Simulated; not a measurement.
# Bands by layer and vacuum level of the (110) face of In (6-atom slab), part 2 of 4

How far below the vacuum do the levels of the (110) face of In (6-atom slab) lie, and where along the normal do they sit?

DFT, PBE, plane-wave PAW, default files, scalar-relativistic (the session's first sound run).

So far, work function, upper face (eV): step 3 (relaxing the atoms) 3.89.

### Step 4. Layer-resolved bands, DOS and potential

This is the main run. States are solved along the surface zone's path and weighed by where they lie along the normal, since photoemission sees the top layers.

Input file input.yaml:

```yaml
crystal:
  lattice:
    - [3.376906444, 0.0, 0.0]
    - [-3.1296723965, 3.3678438885, 0.0]
    - [0.0, 0.0, 25.4938085962]
  atoms:
    - { symbol: In, position: [1.0, 1.0, 0.7295909429] }
    - { symbol: In, position: [1.0, 0.5, 0.6364694201] }
    - { symbol: In, position: [1.0, 1.0, 0.545084706] }
    - { symbol: In, position: [1.0, 0.5, 0.454915294] }
    - { symbol: In, position: [1.0, 1.0, 0.3635305799] }
    - { symbol: In, position: [1.0, 0.5, 0.2704090571] }
kpoints:
  mp_grid: { grid: [16, 16, 1] }
scf:
  occupations: { method: fermi_dirac, width: 0.05 }
  n_extra_bands: 11
hamiltonian:
  xc: pbe
  pseudopotentials: { kind: paw }
output:
  forces: true
  write_potential: true
  volumetric_format: []
  efg: { contact_densities: true }
  dos:
    projected: true
    de: 0.05
    e_range: [-30, 12]
    method: { smearing: { sigma: 0.15, scheme: gaussian } }
  eigenstates:
    kpoints:
      - [0.5, 0.0, 0.0]
      - [0.45833333, 0.0, 0.0]
      - [0.41666667, 0.0, 0.0]
      - [0.375, 0.0, 0.0]
      - [0.33333333, 0.0, 0.0]
      - [0.29166667, 0.0, 0.0]
      # [... 30 more points ...]
      - [0.05555556, 0.05555556, 0.0]
      - [0.02777778, 0.02777778, 0.0]
    e_range: [-8.0, 4.0]
    unfold:
      supercell_matrix: [[1, 0, 0], [0, 1, 0], [0, 0, 1]]
      layers:
        axis: 3
        edges: [0.113509, 0.409223, 0.409323, 0.590676, 0.590776, 0.886491]
```

Launch:

```sh
> dft run input.yaml --threads 2 --pin off --max-ram 6144MiB --backend cpu --events-out ev --progress --plain --runs-dir out
```

Numbers of over 12 decimals in the logs are rounded to 6 here.

Output:

```text
[...]
Crystal: 6 atoms, lattice volume = 289.938 Å³
Basis set: ecut = 420 eV, 5679 PW (Γ), exchange–correlation on 48×64×360 points (8 copies of the dense FFT grid, shifted against one another)
Bands: 50, of which v1, the nominal top of the filled ones, is band 39 counted from 1 (38 counted from 0)
Symmetry: 8 space group operations
[...]
k-points: 73 of 256
[...]
SCF iter   1: F=—  HF=-33586.621684 eV  |F-HF|=—  |Δ(HF+E_count)|=         —  Δρ=1.96e-3  dr2=3.11e-1  ethr=1.77e-3  ⟨swp⟩=6.8  Hψ=14251  notcnv=0  defer=61
[...]
SCF iter   7: F=-33586.598480 eV  HF=-33586.598480 eV  |F-HF|=4.46e-8  |Δ(HF+E_count)|=   1.38e-7  Δρ=3.54e-6  dr2=5.32e-8  ethr=1.28e-10  ⟨swp⟩=17.7  Hψ=31418  notcnv=0
SCF 1 converged in 7 iterations: F = -33586.598480 eV  dr2 = 5.32e-8
[...]
SCF converged after 7 iterations
Free energy (F): -33586.598480 eV
[...]
Internal energy: -33586.572242 eV  (E = F + TS)
E sigma→0 (E₀):  -33586.585361 eV
Entropy (-TS):   -0.026238 eV (-4.373 meV/atom)
Fermi energy:    3.787242 eV
[...]
--- Forces (eV/Å), atoms counted from 1 ---
  atom   1  In     0.00000000     0.00000000     0.00316093
  atom   2  In     0.00000000     0.00000000     0.03747752
  atom   3  In     0.00000000     0.00000000     0.14753609
  atom   4  In     0.00000000     0.00000000    -0.14753609
  atom   5  In     0.00000000     0.00000000    -0.03747752
  atom   6  In     0.00000000     0.00000000    -0.00316093
  max |Σ_I F_I| component: 4.77e-18 eV/Å
[...]
atom   1  In V_zz =    +4.578513   η = 0.0067   by run symmetry: allowed
            electrostatic potential = -7932.400504 V   contact ρ = 1133098.985195 e/Å³
  atom   2  In V_zz =    +1.138208   η = 0.5487   by run symmetry: allowed
            electrostatic potential = -7932.430700 V   contact ρ = 1133070.577100 e/Å³
  atom   3  In V_zz =    +2.257748   η = 0.0031   by run symmetry: allowed
            electrostatic potential = -7932.413046 V   contact ρ = 1133077.970995 e/Å³
  atom   4  In V_zz =    +2.257748   η = 0.0031   by run symmetry: allowed
            electrostatic potential = -7932.413046 V   contact ρ = 1133077.970995 e/Å³
  atom   5  In V_zz =    +1.138208   η = 0.5487   by run symmetry: allowed
            electrostatic potential = -7932.430700 V   contact ρ = 1133070.577100 e/Å³
  atom   6  In V_zz =    +4.578513   η = 0.0067   by run symmetry: allowed
            electrostatic potential = -7932.400504 V   contact ρ = 1133098.985195 e/Å³
--- Band table (eV; the first three rows and the last of 73) ---
  k-point 0: bands = [... 35 lower, 0.4553, 2.3286, 4.4684, 6.2825, 7.4552, 7.6371, 7.6401, 8.0529, ... 7 higher]
  k-point 1: bands = [... 35 lower, 0.5010, 2.3902, 4.4900, 6.2775, 7.1186, 7.5125, 7.5441, 7.9562, ... 7 higher]
  k-point 2: bands = [... 35 lower, 0.6345, 2.5727, 4.4866, 5.9392, 6.0438, 6.9243, 7.0308, 7.8279, ... 7 higher]
  k-point 72: bands = [... 35 lower, 2.1434, 2.2239, 2.3343, 2.4029, 2.8197, 2.9805, 3.7343, 4.1699, ... 7 higher]
```

Elapsed: 49 s, on 2 threads of Arm Neoverse V1, shared host; peak memory 1 GiB; 97 s of CPU time.

This step gave:

```yaml
free_energy: -33586.5985 eV
energy_at_zero_smearing: -33586.5854 eV
smearing_term_ts: 0.02624 eV
fermi_energy: 3.787 eV
share_of_occupied_states_in_no_projected_shell: 0.0015 of the occupied states in the window
dos_at_the_fermi_level: 3.020 states/eV/cell
work_function_upper_face: 3.878 eV
work_function_lower_face: 3.878 eV
```

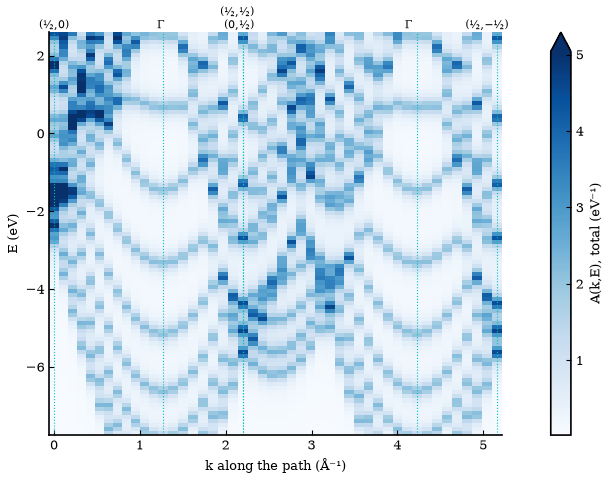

A(k,E), total over k along the path and E. Zero: Fermi level.

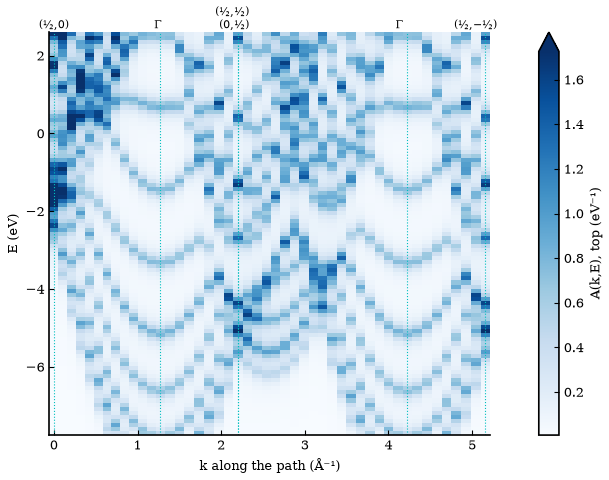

A(k,E), top over k along the path and E. Zero: Fermi level.

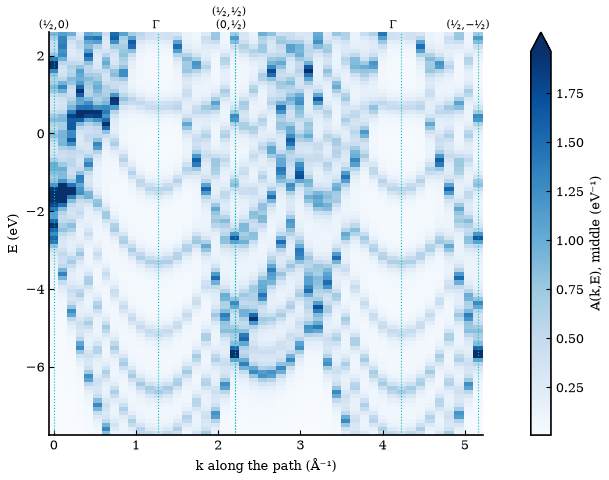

A(k,E), middle over k along the path and E. Zero: Fermi level.

Peaks of A(k,E) at the labelled points: for each region the eleven nearest the zero at most, each over 6 % of that point's highest, and the highest may be left out; weight and spread sum the levels within three half widths or 0.3 eV, so near peaks share levels. Peaks of the spectral function, the first 40 of 106 rows:

```csv
point,weight on,E (eV),A (1/eV),weight near the peak,rms spread of levels (eV)
"(½,0)",total,-2.72,3.033,3,0.176
"(½,0)",total,-2.36,5.185,3,0.176
"(½,0)",total,-1.6,8.031,6,0.17
"(½,0)",total,-0.94,4.15,3,0.243
"(½,0)",total,-0.04,2.716,2,0.218
"(½,0)",total,0.38,2.678,2,0.218
"(½,0)",total,1.16,2.744,1,0
"(½,0)",total,1.74,6.039,3,0.056
"(½,0)",total,2.58,4.379,3,0.152
"(½,0)",top,-2.36,1.589,0.816,0.161
"(½,0)",top,-1.44,2.598,1.661,0.129
"(½,0)",top,-0.94,1.609,1.222,0.244
"(½,0)",top,-0.06,0.948,0.686,0.218
"(½,0)",top,0.38,0.905,0.686,0.218
"(½,0)",top,1.16,0.919,0.335,0
"(½,0)",top,1.74,1.934,0.931,0.053
"(½,0)",top,2.58,1.723,1.218,0.155
"(½,0)",middle,-2.72,1.621,1.367,0.183
"(½,0)",middle,-2.36,2.004,1.367,0.183
"(½,0)",middle,-1.6,3.314,1.977,0.133
"(½,0)",middle,-0.84,1.014,0.448,0.076
"(½,0)",middle,-0.04,0.82,0.628,0.218
"(½,0)",middle,0.38,0.868,0.628,0.218
"(½,0)",middle,1.16,0.905,0.329,0
"(½,0)",middle,1.76,2.191,1.136,0.059
Γ,total,-6.64,2.178,1,0
Γ,total,-5.16,2.168,1,0
Γ,total,-3.34,2.158,1,0
Γ,total,-1.46,2.161,1,0
Γ,total,0.68,2.167,1,0
Γ,total,2.5,2.227,1,0
Γ,top,-6.64,0.731,0.335,0
Γ,top,-5.16,0.831,0.384,0
Γ,top,-3.34,0.754,0.349,0
Γ,top,-1.46,0.785,0.364,0
Γ,top,0.68,0.83,0.384,0
Γ,top,2.5,0.805,0.366,0
Γ,middle,-6.64,0.715,0.33,0
Γ,middle,-5.16,0.505,0.231,0
Γ,middle,-3.34,0.648,0.301,0
```

The DOS has structure finer than the step of the table below, so its rows give means over 1 eV, whole bins alone (the curve runs from -16.7 to 2.48 eV). Peaks (eV: height): total -14.4: 128; In 5p -4.7: 1.17, -0.6: 3.19, 0.8: 3.00, 1.8: 3.32; In 5s -4.1: 1.88, -3.6: 1.69, -2.8: 1.72, 0.8: 1.11; In 4d -14.4: 127.

Table of DOS by E, zero at the Fermi level; means over each step; values in states/eV/cell:

```csv
E (eV),total,In 5p,In 5s,In 4d
-16,0,0,0,0
-15,27.3,0.0717,0.0339,27.2
-14,32.7,0.0629,0.0149,32.7
-13,0,0,0,0
-12,0,0,0,0
-11,0,0,0,0
-10,7.0e-4,9.0e-5,6.1e-4,0
-9,0.406,0.124,0.281,3.1e-4
-8,1.01,0.462,0.545,0.00282
-7,1.35,0.685,0.652,0.00724
-6,1.79,0.904,0.871,0.0130
-5,2.12,0.978,1.12,0.0175
-4,2.49,0.878,1.58,0.0214
-3,2.33,0.834,1.46,0.0136
-2,1.90,1.16,0.720,0.00907
-1,3.09,2.44,0.597,0.0167
0,2.87,2.13,0.681,0.0139
1,3.28,2.43,0.758,0.0143
```

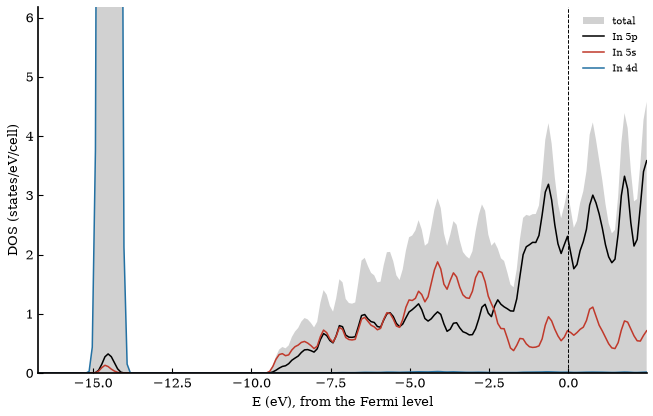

DOS against E. The peaks of deep states run off the scale.

Simulated valence spectra by photon energy, shown to 13 eV, since a deeper line would dwarf them at some energies; the 100 % can be that line's tail at the edge; this run's widths, added to any smearing of the DOS itself: Gaussian 0.3 eV, Lorentzian 0.05 eV. Intensity against binding energy, zero at the Fermi level; values in % of the maximum within 13 eV:

```csv
binding energy (eV),21.2 eV,40.8 eV,60 eV,1486.7 eV,8047.8 eV
-1,0.498,1.17,1.05,1.04,0.525
0,39.2,19.2,9.68,38.8,30.5
1,81.0,36.5,17.7,72.5,54.1
2,39.3,23.1,13.8,55.2,49.1
3,27.2,29.1,21.0,82.8,85.0
4,32.1,37.0,27.8,96.4,96.7
5,35.5,32.0,22.8,77.5,73.9
6,29.2,24.2,16.9,56.4,52.3
7,23.3,19.3,13.6,44.8,41.3
8,14.7,14.8,11.1,33.3,31.0
9,4.23,11.0,9.83,19.5,17.7
10,0.138,11.1,11.1,6.12,1.05
11,0.0737,18.4,18.4,9.80,1.33
12,-,36.7,36.7,19.3,2.45
```

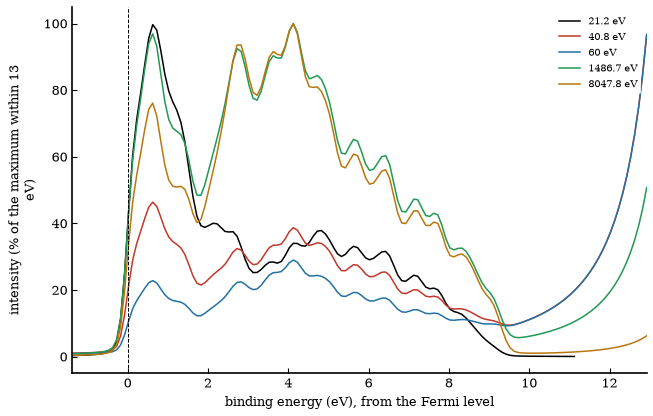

Intensity, plotted against binding energy.

Maxima picked by a test of local sharpness, so broad peaks and shoulders can be missing; peaks within 0.45 eV of a curve's cut are left out. Valence peaks, by row, the first 40 of 45 rows:

```csv
photon energy (eV),binding energy (eV),height (% of the maximum within 13 eV),main shell,its share (%)
21.2,7.15,24.56,In 5p,98.72
21.2,6.4,31.72,In 5p,98.72
21.2,5.65,33.22,In 5p,98.67
21.2,4.8,37.98,In 5p,98.41
21.2,4.15,34.18,In 5p,97.67
21.2,3.6,28.5,In 5p,97.41
21.2,2.15,40.14,In 5p,99.04
21.2,0.65,100,In 5p,99.63
40.8,14.45,47063,In 4d,99.99
40.8,7.15,20.19,In 4d,35.35
40.8,6.4,25.52,In 5p,34.18
40.8,5.65,27.73,In 4d,33.47
40.8,4.75,34.25,In 5s,37.49
40.8,4.15,38.77,In 5s,43.91
40.8,2.75,32.54,In 5s,45.18
40.8,0.65,46.41,In 5p,63.88
60,14.45,47067,In 4d,100
60,7.15,14.17,In 4d,50.4
60,6.4,17.67,In 4d,47.54
60,5.65,19.36,In 4d,47.95
60,4.15,29.03,In 5s,50.09
60,2.8,22.53,In 5s,56.19
60,0.6,22.85,In 4d,41.17
1487,14.5,24369,In 4d,99.97
1487,8.3,32.69,In 5s,66.84
1487,7.65,43.22,In 5s,64.42
1487,7.15,47.58,In 5s,62.26
1487,6.4,60.6,In 5s,62.42
1487,5.65,65.49,In 5s,63.18
1487,4.7,84.46,In 5s,67.56
1487,4.1,100,In 5s,74.18
1487,3.65,90.36,In 5s,76.07
1487,2.75,92.84,In 5s,74.23
1487,0.6,97.02,In 5p,58.41
8048,14.5,2978,In 4d,99.76
8048,8.3,30.86,In 5s,84.18
8048,7.65,40.59,In 5s,81.35
8048,7.15,44.11,In 5s,79.66
8048,6.4,56.32,In 5s,79.53
8048,5.65,61.06,In 5s,80.25
```

The planar mean, electrostatic potential oscillates, so the rows of the table below give means over windows of 2.34 Å about each position, cut where the curve ends. Its maxima inside the range that stand out by 2 % of the span (Å: eV): 8.1: -0.0671, 10.5: -0.254, 12.7: -0.412, 15.0: -0.254, 17.4: -0.0671. Its minima: 6.9: -9.37, 9.2: -9.33, 11.6: -9.48, 13.9: -9.48, 16.3: -9.33, 18.6: -9.37.

From the Fermi level. Planar mean, electrostatic potential against z; means over each step:

```csv
z (Å),"planar mean, electrostatic potential (eV)"
1.17,3.88
3.51,3.85
5.85,-1.36
8.19,-4.82
10.53,-5.04
12.87,-5.24
15.21,-5.03
17.55,-4.82
19.89,0.00738
22.23,3.86
24.57,3.88
```

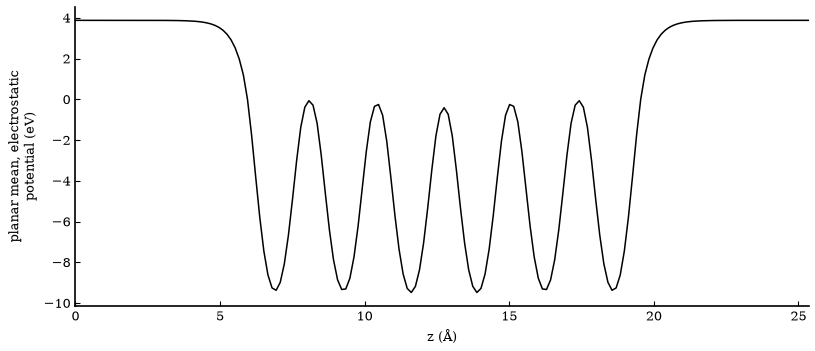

Planar mean, electrostatic potential, plotted against z.

Sums over each group's atoms; left-over states aren't shared out by site. Site centres, by row:

```csv
group,element,shell,occupied states,centre of occupied part (eV),centre up to the window's top (eV)
layer 1,In,5s,1.495,-4.192,-3.539
layer 1,In,5p,1.472,-2.843,-0.7354
layer 1,In,4d,9.99,-14.45,-14.45
layer 2,In,5s,1.288,-4.5,-3.147
layer 2,In,5p,1.724,-3.492,-1.914
layer 2,In,4d,9.985,-14.44,-14.43
layer 3,In,5s,1.322,-4.381,-3.305
layer 3,In,5p,1.673,-3.665,-1.847
layer 3,In,4d,9.985,-14.48,-14.47
middle,In,5s,1.322,-4.381,-3.305
middle,In,5p,1.673,-3.665,-1.847
middle,In,4d,9.985,-14.48,-14.47
other layers,In,5s,2.783,-4.335,-3.344
other layers,In,5p,3.195,-3.193,-1.282
other layers,In,4d,19.98,-14.45,-14.44
```

Recipe: projected DOS times atomic cross section and asymmetry factor (unpolarised light, 90° from the beam), occupied states only, Fermi edge at 300 K, a Lorentzian width of 0.05 eV growing by 0 eV per eV of binding energy, and a resolution of 0.3 eV. Each atom is damped by exp[−depth/(λ cos θ)], θ = 0° from the normal, λ from the universal curve. Curves are cut 10 eV under the photon energy, above any shell that the free atom's threshold puts out of reach, or at the lower edge of the window: 11.2 eV at 21.2 eV, 16.8 eV at 40.8 eV, 16.8 eV at 60 eV, 16.8 eV at 1486.7 eV and 16.8 eV at 8047.8 eV. Matrix elements of the solid and inelastic losses aren't modelled, nor non-dipole terms, which matter above 3 keV.

Share of each shell in the spectrum's area (%), by photon energy:

```csv
shell,21.2 eV,40.8 eV,60 eV,1486.7 eV,8047.8 eV
In 5s,1.1,0.3,0.2,2.4,18.5
In 5p,98.9,0.4,0.1,1.3,5.1
In 4d,0.0,99.4,99.7,96.3,76.5
```

Regions along c: top from 15.1 to 22.6 Å, middle from 10.4 to 15.1 Å.

States with weight above 0.08 nearest the zero at (½,0) of the zone, within the window kept, -8.0 to 2.6 eV (levels that the program groups as degenerate share a row):

```csv
E (eV),"weight, total","weight, top","weight, middle"
-1.70,1.00,0.43,0.15
-1.64,1.00,0.20,0.59
-1.56,1.00,0.12,0.77
-1.45,1.00,0.47,0.06
-1.38,1.00,0.45,0.11
-0.97,1.00,0.42,0.15
-0.81,1.00,0.35,0.30
-0.05,1.00,0.35,0.30
0.38,1.00,0.34,0.33
1.16,1.00,0.34,0.33
```

States with weight above 0.08 nearest the zero at Γ of the zone, within the window kept, -8.0 to 2.6 eV (levels that the program groups as degenerate share a row):

```csv
E (eV),"weight, total","weight, top","weight, middle"
-7.82,1.00,0.35,0.29
-6.63,1.00,0.34,0.33
-5.15,1.00,0.38,0.23
-3.33,1.00,0.35,0.30
-1.46,1.00,0.36,0.27
0.68,1.00,0.38,0.23
2.50,1.00,0.37,0.18
```

States with weight above 0.08 nearest the zero at (0,½) of the zone, within the window kept, -8.0 to 2.6 eV (levels that the program groups as degenerate share a row):

```csv
E (eV),"weight, total","weight, top","weight, middle"
-5.63,2.00,0.40,1.19
-5.06,2.00,0.85,0.29
-4.37,2.00,0.71,0.58
-2.67,2.00,0.62,0.77
-1.28,2.00,0.80,0.39
0.42,2.00,0.68,0.64
2.43,2.00,0.73,0.54
```

States with weight above 0.08 nearest the zero at (½,½) of the zone, within the window kept, -8.0 to 2.6 eV (levels that the program groups as degenerate share a row):

```csv
E (eV),"weight, total","weight, top","weight, middle"
-5.63,2.00,0.40,1.19
-5.06,2.00,0.85,0.29
-4.37,2.00,0.71,0.58
-2.67,2.00,0.62,0.77
-1.28,2.00,0.80,0.39
0.42,2.00,0.68,0.64
2.43,2.00,0.73,0.54
```

The largest force component on a free atom is 0.037 eV/Å, a little over the usual target of 0.03 eV/Å. At the Fermi level the DOS is 3.02 states/eV a cell, and on the broadened curves In 5p holds 75 % of the total there.

(Part 2 of 4 ends here.)

[Logs are printed without paths, hosts, clocks, repeated set-up lines and the standing remarks that a program may print on its own settings, such as how far it seeks lower states.]

[Hosts, paths, dates, database ids (printed as entryN), source tags and the programs' standing remarks are cut or masked in the printed files.]

[Maps of the electrostatic potential energy from the program leave out the sawtooth potential of an applied field or a dipole correction, so their vacuum need not be flat; work functions include it.]
